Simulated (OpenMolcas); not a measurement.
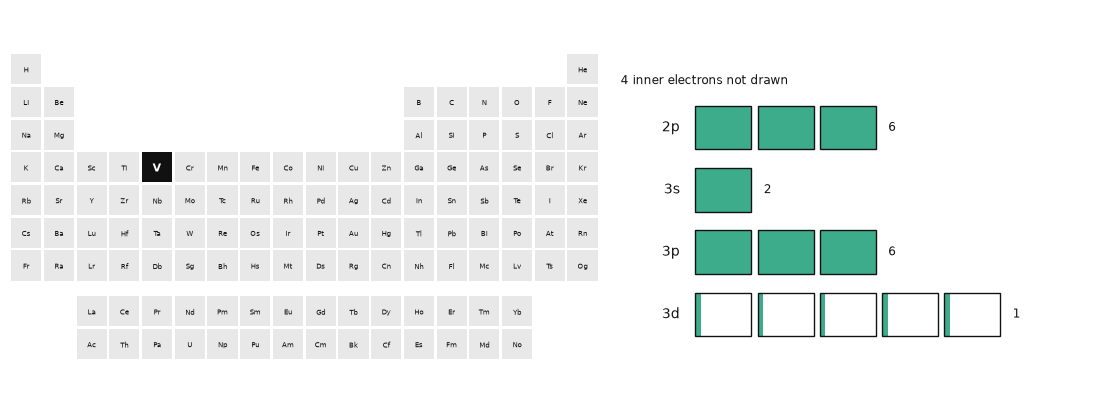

Figure 1. Left, the place of vanadium in the periodic table; right, the outer shells of the leading configuration of the lowest level: a box for each of the 2l + 1 orbitals, shaded by the share of the shell that is filled, with the electron count at the right.

**Run report: V⁴⁺, multiconfigurational calculation**

V⁴⁺, among 6 point charges of −1 e at 1.88 Å, octahedron (Oh), whose field is part of the energies. Computed at this level: state-averaged SS-CASPT2, IPEA shift 0.25, imaginary shift 0.1 hartree, closed shells 3s 3p correlated, active space 1 electron in the shell 3d, basis ANO-RCC-VDZP, DKH2 scalar Hamiltonian, spin-orbit coupling by RASSI with atomic mean-field integrals (OpenMolcas).

**Input file**
```
&GATEWAY
Coord
1

V 0.0 0.0 0.0
Basis=ANO-RCC-VDZP
Group=XYZ
NoMove
AngMom=0.0 0.0 0.0
AMFI
XField
3 Angstrom 0
1.880000 0.000000 0.000000 -1.000000
0.000000 1.880000 0.000000 -1.000000
0.000000 0.000000 1.880000 -1.000000
&SEWARD
&RASSCF
FileOrb=start.orb
Symmetry=1
Spin=2
nActEl=1 0 0
Inactive=3 6
Ras2=5 0
CIRoot=5 5 1
SDav=5
CIMx=300
Iter=120 100
PrWF=0.3
OrbListing=Nothing
MaxOrb=0
>>> COPY $Project.JobIph JOB001
&RASSI
NrOfJobIphs=1 5
1 2 3 4 5
IphNames
JOB001
EJob
SpinOrbit
DIPRint=1.0
SOCoupling=1000.0
Subsets=2
Property=9
'ANGMOM' 1 'ANGMOM' 2 'ANGMOM' 3 'MLTPL  1' 1 'MLTPL  1' 2 'MLTPL  1' 3
'AMFI' 1 'AMFI' 2 'AMFI' 3
SOProperty=3
'ANGMOM' 1 'ANGMOM' 2 'ANGMOM' 3
>>> COPY JOB001 $Project.JobIph
&CASPT2
Multistate=5 1 2 3 4 5
NoMult
Frozen=2 3
IPEA=0.25
Imaginary=0.1
MaxIter=60
WThr=0.0 0.3 0.05
PrWF=0.5
NoMix
```

The file start.orb holds starting orbitals from an earlier step. A driver script formed the levels outside the program, from RASSI's spin-orbit matrix and the CASPT2 energies (for multi-state variants, the effective Hamiltonian), averaged over the components of each term or state. The log and the time are those of the CASPT2 step.

Hardware: 1 thread of Arm Neoverse V2, 24 GiB of memory available, shared host.

Run as:
```bash
OMP_NUM_THREADS=1 MOLCAS_MEM=1689 MOLCAS_PROJECT=a pymolcas a.inp > a.log  # once for each step of the input, in one work folder
```

**Output (extracts)**
```
--- CASPT2 ---
Orbital specifications:
      -----------------------

      Symmetry species                           1   2
                                                ag  au
      Frozen orbitals                            2   3
      Inactive orbitals                          1   3
      Active orbitals                            5   0
      Secondary orbitals                         7  13
      Deleted orbitals                           0   0
      Number of basis functions                 15  19
Type of calculation                        SS-CASPT2
      Fock operator                              state-specific
      IPEA shift                                 0.25
      Real shift                                 0.00
      Imaginary shift                            0.10
      The input orbitals will be transformed to quasi-canonical
Reference energy:        -951.4471303793
      E2 (Non-variational):      -0.1933230299
      Shift correction:          -0.0000666470
      E2 (Variational):          -0.1933896769
      Total energy:            -951.6405200562
      Residual norm:              0.0000002575
      Reference weight:           0.96631
      Contributions to the CASPT2 correlation energy
      Active & Virtual Only:          0.0000000000
      One Inactive Excited:          -0.0365622732
      Two Inactive Excited:          -0.1567607568
Reference energy:        -951.4471303793
      E2 (Non-variational):      -0.1933013779
      Shift correction:          -0.0000666095
      E2 (Variational):          -0.1933679874
      Total energy:            -951.6404983667
      Residual norm:              0.0000002555
      Reference weight:           0.96631
      Contributions to the CASPT2 correlation energy
      Active & Virtual Only:          0.0000000000
      One Inactive Excited:          -0.0365411318
      Two Inactive Excited:          -0.1567602461
::    CASPT2 Root  1     Total energy:   -951.64052006
::    CASPT2 Root  2     Total energy:   -951.64049837
::    CASPT2 Root  3     Total energy:   -951.64049836
::    CASPT2 Root  4     Total energy:   -951.62776271
::    CASPT2 Root  5     Total energy:   -951.62785969
```

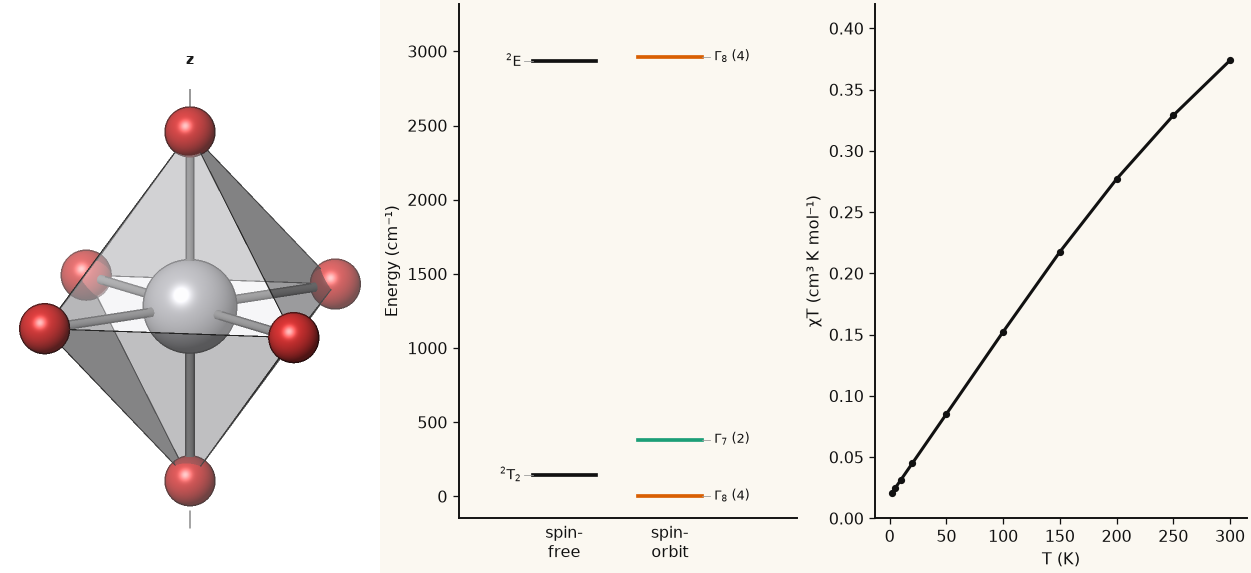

Figure 2. V⁴⁺ (3d) among 6 point charges of −1 e at 1.88 Å, arranged as: octahedron (Oh), with its levels and susceptibility. Labels give the representation in O, Td, D4 or D3 as the site allows (double group for half-integer spin) where it could be assigned and, in brackets, the degeneracy; spin-free states, where drawn, share the zero of the spin-orbit levels. Powder susceptibility by Van Vleck's formula. The ground level is Γ₈, 4-fold degenerate, 100 % from states of spin multiplicity 2. The next level lies at 383 cm⁻¹ (Γ₇). The lowest spin-free state is ²T₂, from the free-ion D term; of the same spin there follows at 2,790 cm⁻¹ (²E) above it. A ligand-field fit to the spin-free states gives |10Dq| = 2,790 cm⁻¹. χT is 0.0209 cm³ K mol⁻¹ at 2 K and 0.374 at 300 K, an effective moment of 1.73 μB.

**Summary**

| quantity | value |
| --- | --- |
| outcome | converged |
| energy of the lowest spin-free term | −951.64051 hartree |
| energy of the lowest spin-orbit level | −951.64117 hartree |
| CASPT2 correlation energy | −0.1934 hartree |
| largest spread among components of a term | 21.3 cm⁻¹ |
| lowest reference weight | 0.966 |

**Remarks**

To bear in mind: point charges lack covalency, field too small at true ligand charges.

The OpenMolcas run behind this took 0.47 s of wall time on one thread of Arm Neoverse V2. The machine was shared, so the time is rough.
